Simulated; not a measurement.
# Counting the atoms in a cell of LaIrGe₃

LaIrGe₃, tetragonal, space group I4mm (No. 107), a = 4.380 Å and c = 9.980 Å. The picture shows the structure after relaxing cell and atoms with LDA.

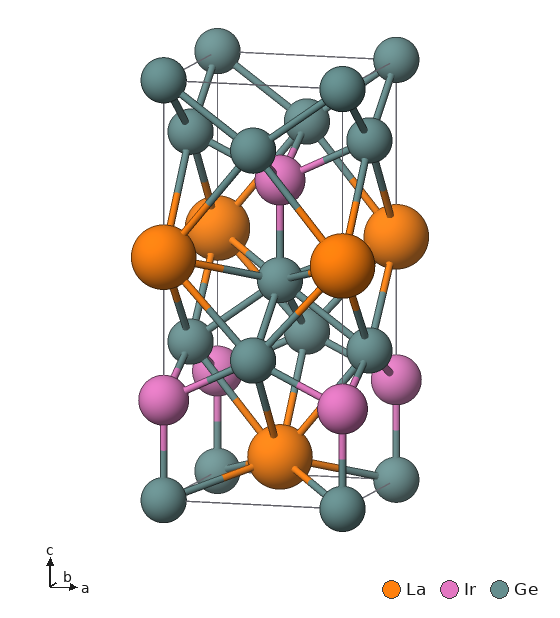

The picture shows more atoms than one cell owns: a corner is shared by eight cells, an edge by four and a face by two. That gives:

| element | place | drawn | share of each | atoms |
| --- | --- | --- | --- | --- |
| La | on an edge | 4 | 1/4 | 1 |
| La | inside | 1 | 1 | 1 |
| Ir | on an edge | 4 | 1/4 | 1 |
| Ir | inside | 1 | 1 | 1 |
| Ge | at a corner | 8 | 1/8 | 1 |
| Ge | on a face | 8 | 1/2 | 4 |
| Ge | inside | 1 | 1 | 1 |

So the cell holds 2 La, 2 Ir and 6 Ge, which is two formula units of LaIrGe₃.

Its volume is 191.42 Å³ and the atoms in it weigh 1098.02 u, so the density is 1098.02 × 1.6605 / 191.42 = 9.53 g/cm³.

Cost of the run (cell relaxation, LDA, LaGe3Ir, 5 atoms, k-mesh 6×6×6, cutoff 420 eV): 23 s of wall time on 4 threads of Arm Neoverse V1, shared host.
